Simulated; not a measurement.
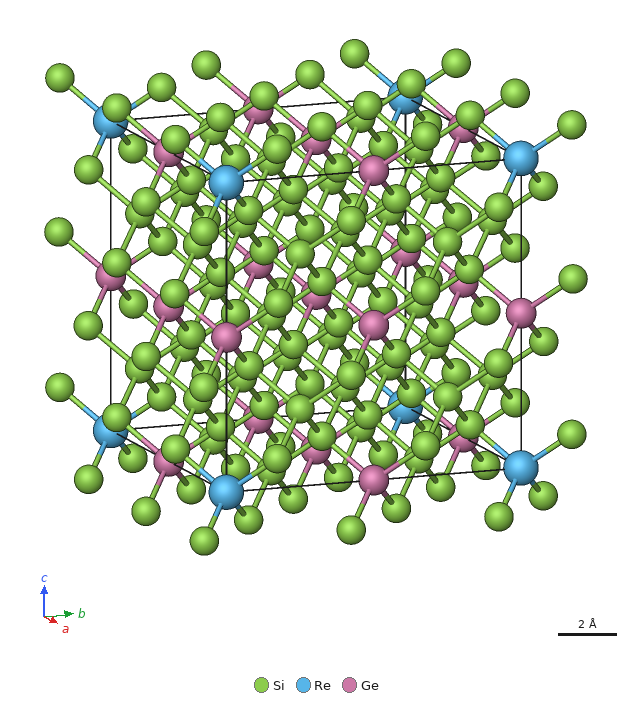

**Figure 1.** The input geometry (ball-and-stick view of the cell of the calculation, seen slightly off an axis; bonded neighbours outside the cell are drawn too). An atom can appear more than once, as a periodic image.

# Single-point calculation of ReGe$_{7}$Si$_{56}$ (part 1 of 2)

The run: single-point calculation of ReGe$_{7}$Si$_{56}$ (defect cell, 64 atoms in the cell). Method and program: DFT PBE, scalar-relativistic, plane waves, PAW, spin-polarised.

The structure derives from a Materials Project entry.

### Input
```yaml
crystal:
  lattice:
    - [10.93079, 0.0, 0.0]
    - [0.0, 10.93079, 0.0]
    - [0.0, 0.0, 10.93079]
  atoms:
    - { symbol: Si, position: [0.12330763, 0.1237262718, 0.1234230133] }
    - { symbol: Si, position: [0.1263906482, 0.1265119508, 0.6262274926] }
    - { symbol: Si, position: [0.1263230438, 0.6263110688, 0.1263937342] }
    - { symbol: Si, position: [0.1259014628, 0.6263508753, 0.626346736] }
    - { symbol: Si, position: [0.6261244428, 0.1265486129, 0.1263856838] }
    - { symbol: Si, position: [0.6261476105, 0.1260637849, 0.6262526867] }
    - { symbol: Si, position: [0.6261711732, 0.626337413, 0.1260038991] }
    - { symbol: Si, position: [0.6264563815, 0.626546301, 0.6264980822] }
    - { symbol: Si, position: [-0.0004838407, 0.2497142682, 0.2496667678] }
    - { symbol: Si, position: [0.000428726, 0.2497132065, 0.7502918067] }
    - { symbol: Si, position: [0.0004561319, 0.750377331, 0.2497273796] }
    - { symbol: Si, position: [-0.0004679926, 0.7504010206, 0.7504451067] }
    - { symbol: Si, position: [0.4997592013, 0.2498840188, 0.2499333425] }
    - { symbol: Si, position: [0.5000716501, 0.2499477929, 0.7501045043] }
    - { symbol: Si, position: [0.500015117, 0.7501623667, 0.2499132912] }
    - { symbol: Si, position: [0.4998205666, 0.7501273628, 0.7501757608] }
    - { symbol: Si, position: [0.2495658753, 0.2495974576, -0.000461015] }
    - { symbol: Si, position: [0.2498729174, 0.2498949641, 0.4998612955] }
    - { symbol: Si, position: [0.2497302794, 0.7502072434, 0.0004757593] }
    - { symbol: Si, position: [0.2497967302, 0.7500690913, 0.5001519695] }
    - { symbol: Si, position: [0.750395822, 0.2495308788, 0.0004794443] }
    - { symbol: Si, position: [0.7500175671, 0.2498323054, 0.5000685475] }
    - { symbol: Si, position: [0.7502801652, 0.7503273088, -0.0004821238] }
    - { symbol: Si, position: [0.7501164073, 0.7501559323, 0.4999224165] }
    - { symbol: Si, position: [0.2493954025, -0.0004175023, 0.2495794972] }
    - { symbol: Si, position: [0.2494466802, 0.000541333, 0.7505044401] }
    - { symbol: Si, position: [0.2497133255, 0.4999325931, 0.2499563863] }
    - { symbol: Si, position: [0.2498006004, 0.5000848585, 0.7500779646] }
    - { symbol: Si, position: [0.7501007521, 0.0005802373, 0.2497881789] }
    - { symbol: Si, position: [0.7501926498, -0.0003946682, 0.7503241811] }
    - { symbol: Si, position: [0.7500066875, 0.5001355727, 0.2498622903] }
    - { symbol: Si, position: [0.7500039729, 0.4998874223, 0.7502535411] }
    - { symbol: Si, position: [0.3734476959, 0.1260100513, 0.3735270125] }
    - { symbol: Si, position: [0.3736661701, 0.1264835913, 0.8734997766] }
    - { symbol: Si, position: [0.373448712, 0.6264873815, 0.3734886825] }
    - { symbol: Si, position: [0.3736383809, 0.6261941116, 0.8739101979] }
    - { symbol: Si, position: [0.8735844582, 0.1264510512, 0.3736837303] }
    - { symbol: Si, position: [0.8763538356, 0.1235273014, 0.8759869028] }
    - { symbol: Si, position: [0.8739048423, 0.6263297717, 0.3735984183] }
    - { symbol: Si, position: [0.8735691927, 0.6262936269, 0.873546303] }
    - { symbol: Si, position: [0.3734062052, 0.3735921174, 0.1261750493] }
    - { symbol: Si, position: [0.3734557357, 0.3735445704, 0.6264236159] }
    - { symbol: Si, position: [0.3735604205, 0.8736082388, 0.1264535101] }
    - { symbol: Si, position: [0.3733625489, 0.8738946249, 0.6265009813] }
    - { symbol: Si, position: [0.8734512848, 0.3736889323, 0.1264180088] }
    - { symbol: Si, position: [0.8737324753, 0.3736060979, 0.6263866461] }
    - { symbol: Si, position: [0.8756007259, 0.8760913322, 0.1242182772] }
    - { symbol: Si, position: [0.8735135617, 0.873603562, 0.6263387834] }
    - { symbol: Si, position: [0.1259365107, 0.373675637, 0.3737267138] }
    - { symbol: Si, position: [0.1263647545, 0.373710852, 0.8735429061] }
    - { symbol: Si, position: [0.1263948812, 0.8735759729, 0.3737278932] }
    - { symbol: Si, position: [0.1236691967, 0.8762074125, 0.8766747242] }
    - { symbol: Si, position: [0.626395816, 0.373524199, 0.3734731675] }
    - { symbol: Si, position: [0.6263076857, 0.3735372066, 0.8740663817] }
    - { symbol: Si, position: [0.6261093907, 0.8739737674, 0.3738077692] }
    - { symbol: Si, position: [0.6261738929, 0.8736046783, 0.8735596275] }
    - { symbol: Re, position: [-0.0005142841, -0.0004000684, 0.0001146136] }
    - { symbol: Ge, position: [-2.68666e-05, -9.7582e-06, 0.5000765957] }
    - { symbol: Ge, position: [-6.53215e-05, 0.4999446417, 7.5348e-05] }
    - { symbol: Ge, position: [-0.0002075749, 0.4999684257, 0.5001055668] }
    - { symbol: Ge, position: [0.4998821231, 1.26947e-05, 7.6601e-05] }
    - { symbol: Ge, position: [0.4996763087, -3.10161e-05, 0.5001196299] }
    - { symbol: Ge, position: [0.4998762708, 0.4998387704, 8.31929e-05] }
    - { symbol: Ge, position: [0.5000006684, 0.5000482909, 0.5000374059] }
magnetization:
  spin_polarized: true
basis:
  ecutwfc: 420
  fft_grid_basis: typed
kpoints:
  mp_grid: { grid: [1, 1, 1] }
hamiltonian:
  xc: pbe
  pseudopotentials: { kind: paw }
scf:
  occupations: { method: gaussian, width: 0.05 }
  n_extra_bands: 23
output:
  forces: true
  stress: false
  eigenvalues: true
  bader: false
  write_density: false
  volumetric_format: npy
  populations: true
  band_densities:
    - { e_range: [-0.25, 0.25] }
    - { e_range: [-1.2, 0.0] }
    - { e_range: [0.0, 1.2] }
    - { e_range: [-0.14, 0.0] }
    - { e_range: [0.59, 0.65] }
    - { e_range: [0.91, 1.21] }
    - { e_range: [1.39, 1.62] }
  dos:
    e_range: [-30, 8]
    de: 0.02
    method: { smearing: { sigma: 0.03, scheme: gaussian } }
    projected: { site_lists: { Ge: [Ge], Re: [Re], Si: [Si] } }
checkpoint:
  read: start.run
  write: ck
  compress: false
  write_wavefunctions: false
  write_every: 100000
```

Machine: 8 threads of Intel Xeon (Granite Rapids), 32 GiB of memory available, shared host.

Launch command:
```bash
dft run input.yaml --threads 8 --pin off --max-ram 16384MiB --backend cpu --events-out ev --progress --plain --runs-dir out
```

### The program's output
```
Warning: checkpoint.read: spin seed differs: saved 7572cc650cb4…, current ec00cef56297…; the loaded state replaces the seed-built initial guess (but the starting_ns of a DFT+U solve that opens without the state's occupation matrices), so the run may converge into the producing seed's basin, or, where the symmetry group that follows from this deck's starting moments and starting_ns does not hold the saved magnetisation, lose that magnetisation at its first build. Where atoms have moved since the state was saved, this difference can also decide whether moments are moved with them. A self-consistent run of this deck without the state starts from its starting moments and, under a DFT+U term, its starting_ns
scf.n_extra_bands = 23 over 169 filled bands (N_el = 337.0): the run solves 192 bands
Engine: dft, x86_64-unknown-linux-gnu
Pseudopotentials: kind: paw
Pseudopotential: Si, paw, valence charge 4, recommended cutoff 420 eV (normal), Si.paw
Pseudopotential: Re, paw, valence charge 15, recommended cutoff 420 eV (normal), Re.paw
Pseudopotential: Ge, paw, valence charge 14, recommended cutoff 420 eV (normal), Ge.paw
Functional definition: PBE
  parameter kappa = 0.804
  parameter beta = 0.06672455060314922
  exchange = pbe_x(kappa = kappa, mu = beta*pi^2/3)
  correlation = pbe_c(beta = beta)
Crystal: 64 atoms, lattice volume = 1306.035 Å³
Basis set: ecut = 420 eV, 25533 PW (Γ), exchange–correlation on 150×150×150 points (8 copies of the dense FFT grid, shifted against one another)
Bands: 192, of which v1, the nominal top of the filled ones, is band 169 counted from 1 (168 counted from 0)
Symmetry: 1 space group operations
Space group: P1 (ITA 1), of the structure as read, at distance tolerance 1.1e-4 Å
k-points: 1
Non-local potential: Si, projectors of the file, l = 0: 2, l = 1: 2, l = 2: 2
Non-local potential: Re, projectors of the file, l = 0: 3, l = 1: 2, l = 2: 2, l = 3: 1
Non-local potential: Ge, projectors of the file, l = 0: 2, l = 1: 2, l = 2: 3, l = 3: 1
PAW form: soft (Blöchl's): semilocal exchange-correlation on the pseudo side does not see the compensation charge
PAW one-centre angular grid: Si, 110 points (default); XC on 64 Gauss nodes
PAW one-centre angular grid: Re, 590 points (default); XC on 64 Gauss nodes
PAW one-centre angular grid: Ge, 590 points (default); XC on 64 Gauss nodes
Initial density: read from a saved state, or passed on in memory by an earlier SCF of this step, an earlier step, the calling program or the single point that the run made first
Stability of the state it starts from, as read at its close in the collinear treatment: not read negative (Ritz values of 1 − χ₀K, real part plus size of imaginary part, from 0.82 to 0.91, by its mixing steps under no symmetry); its run was given moments
Initial wavefunctions: pseudopotential atomic-orbital guess
Functional: x = pbe(κ = 0.804, μ = 0.2195149727645171), c = pbe(β = 0.06672455060314922)
iter 1 solved again at ethr=2.94e-7 eV; its pass at ethr=3.10e-3 eV (dr2=9.92e-4 eV) is discarded
SCF iter   1: F=—  HF=-76529.741213 eV  |F-HF|=—  |Δ(HF+E_count)|=         —  Δρ=5.76e-7 (↑5.76e-7 ↓5.29e-7)  dr2=1.06e-8  dr2_m=1.96e-9  M=-0.001 μB ∫|m|=0.001 μB  β_m=0.30  ethr=2.94e-7  ⟨swp⟩=3.0  Hψ=2674  notcnv=0
eigensolver tolerance schedule: the retry pair's looser diagonalisation over-reported the residual by 93871.46 of it (diagonalisation noise at an unbounded share of the residual, at the tolerance the schedule requests for it); recorded, not acted on — ethr = c·dr2/N_el stays at c = 1.0e-1
preconditioner: auto → Resta (q_TF=auto, 2.177 Å⁻¹)  ε∞=7.6  [insulator: Δε(μ)=0.654 eV  Ē_g=6.422 eV  σ=0.050 eV  W_gap=0.82  n_scr=250 (ndim 8)  ℏωp=16.5 eV  f_vac=0.000  D(μ)=42.65/eV (n_scr^D=304)  ε∞_Penn≈7.6]
spin=Collinear: Resta preconditioning applied to the charge; magnetization (m = ρ↑ − ρ↓) channel mixes plain (no charge-response kernel on spin).
SCF iter   2: F=—  HF=-76529.740459 eV  |F-HF|=—  |Δ(HF+E_count)|=   7.54e-4  Δρ=3.94e-7 (↑3.71e-7 ↓3.94e-7)  dr2=1.42e-9  dr2_m=1.57e-9  M=-0.001 μB ∫|m|=0.001 μB  β_m=0.36  ethr=3.14e-12  ⟨swp⟩=10.0  Hψ=1620  notcnv=0
SCF iter   3: F=-76529.740459 eV  HF=-76529.740459 eV  |F-HF|=1.88e-9  |Δ(HF+E_count)|=   1.43e-9  Δρ=3.39e-7 (↑3.09e-7 ↓3.39e-7)  dr2=5.19e-10  dr2_m=1.19e-9  M=-0.001 μB ∫|m|=0.001 μB  ethr=1.00e-12  ⟨swp⟩=1.0  Hψ=967  notcnv=0
SCF 1 converged in 3 iterations: F = -76529.740459 eV  dr2 = 5.19e-10
  greatest PAW one-centre occupation: 0.999 electrons in one spin orbital (limit 2), on the Re atom at site 56 (counted from 0), in its partial waves of l = 0
NSCF: frozen V_eff on 1 k-points
SCF converged after 3 iterations
Stability not told: one more pass did not bear out a value that the check read (along that value's direction the trial steps together read 3.2e-1, that pass 4.5e-1); the value that it reports is 3.2e-1: no lower mode is shown, and none is ruled out
Magnetization: -0.0008 μB (168.4996 up, 168.5004 down)
Absolute magnetization: 0.0008 μB (∫|ρ↑−ρ↓|, with the PAW one-centre terms)
Spin contamination: 0.0000 ħ² per cell (⟨S²⟩ above its minimum at these occupations)
Per-site moments (μB) at R_I (Å): [(-1.3367799428113444e-6, 0.9664752525531508), (-8.963430796173889e-6, 0.971643963684114), (-8.801671550621814e-6, 0.9716234056604939), (-4.817408845998431e-6, 0.973153961157151), (-8.839041496764297e-6, 0.9714711716169957), (-4.686966923864644e-6, 0.9731572474398813), (-5.521632986548594e-6, 0.9733644596455276), (-6.066189962071633e-6, 0.9732708287916081), (-5.288605974306301e-6, 0.9716011911518807), (-5.3259214382944364e-6, 0.9715312144988686), (-5.042209709455409e-6, 0.971410550137463), (-5.388401925767197e-6, 0.9715003216534966), (-6.7693059822103806e-6, 0.9717162668151854), (-6.883278575227509e-6, 0.9717615324085076), (-6.898184571422071e-6, 0.9720109201997795), (-6.86508668347017e-6, 0.9716280591330236), (-5.780868848085254e-6, 0.9717159395966887), (-6.867716713266995e-6, 0.9716726841526501), (-4.790866932755074e-6, 0.9715936813125358), (-6.763594728494435e-6, 0.9719379418815254), (-4.830103370742595e-6, 0.9714502085830135), (-6.770683398577928e-6, 0.9719360517132808), (-5.660807432266238e-6, 0.971816220790655), (-7.020128580350427e-6, 0.9717523806638925), (-5.092960324306697e-6, 0.9714628235547983), (-5.465787978887041e-6, 0.9714648131209965), (-6.726307957981186e-6, 0.9719316302252518), (-6.864032083807942e-6, 0.9717849816430663), (-5.259261740293019e-6, 0.9716950778678551), (-5.275845825769278e-6, 0.9717159677998413), (-6.949205333876022e-6, 0.971946297377892), (-6.897953229021031e-6, 0.9717599587579812), (-4.89208510846547e-6, 0.9730849973442476), (-9.477982152254146e-6, 0.9714648131209965), (-6.248995578193272e-6, 0.9731965875103082), (-4.626873036115942e-6, 0.9730746564797301), (-9.3245643924677e-6, 0.9716011911518807), (-9.21250082145848e-7, 0.9662960665904234), (-5.367347651641169e-6, 0.9732062370573529), (-9.421469656034863e-6, 0.9715003216534966), (-5.294112864259053e-6, 0.9731780939964104), (-6.044580773208633e-6, 0.9731393967098944), (-9.170916798416533e-6, 0.9715936813125358), (-5.069686402376278e-6, 0.9729867496636595), (-9.199246954341795e-6, 0.9714502085830135), (-4.953102858739972e-6, 0.9731564567299422), (-1.4735940450741997e-6, 0.967099900007953), (-9.26166347949297e-6, 0.9717523806638925), (-4.951139289060824e-6, 0.9731462257256465), (-9.310153431749826e-6, 0.9715312144988686), (-9.149763767247232e-6, 0.971410550137463), (-1.0482022421648746e-6, 0.9658490307846784), (-6.1815941340385395e-6, 0.9732005622457173), (-4.571402888875668e-6, 0.9731024995074194), (-5.413036061974718e-6, 0.9731280254429006), (-9.267463278136532e-6, 0.9716280591330236), (-2.9855670840527176e-5, 0.9658490307846784), (-1.1684127343403382e-5, 0.9868648361860449), (-1.1701083134366814e-5, 0.9868200046911504), (-3.2467703599143366e-6, 0.985857747189108), (-1.1710058241736847e-5, 0.9868572815857651), (-3.2469171290930952e-6, 0.9858472010633414), (-3.2245824473797973e-6, 0.9858873745929663), (-7.527133027201503e-6, 0.9877082705634842)]
Free energy (F): -76529.740459 eV
Harris-Foulkes:  -76529.740459 eV  (|F-HF|=1.88e-9)
Internal energy: -76529.687148 eV  (E = F + TS)
E sigma→0 (E₀):  -76529.713804 eV
Entropy (-TS):   -0.053311 eV (-0.833 meV/atom)
Fermi energy:    6.467178 eV
```

The run behind this (64 atoms in its input, 3 SCF iterations) took 26 s of wall time on 8 threads of Intel Xeon 6975P-C (Granite Rapids). The machine was shared, so the time is rough. The program was a development build.
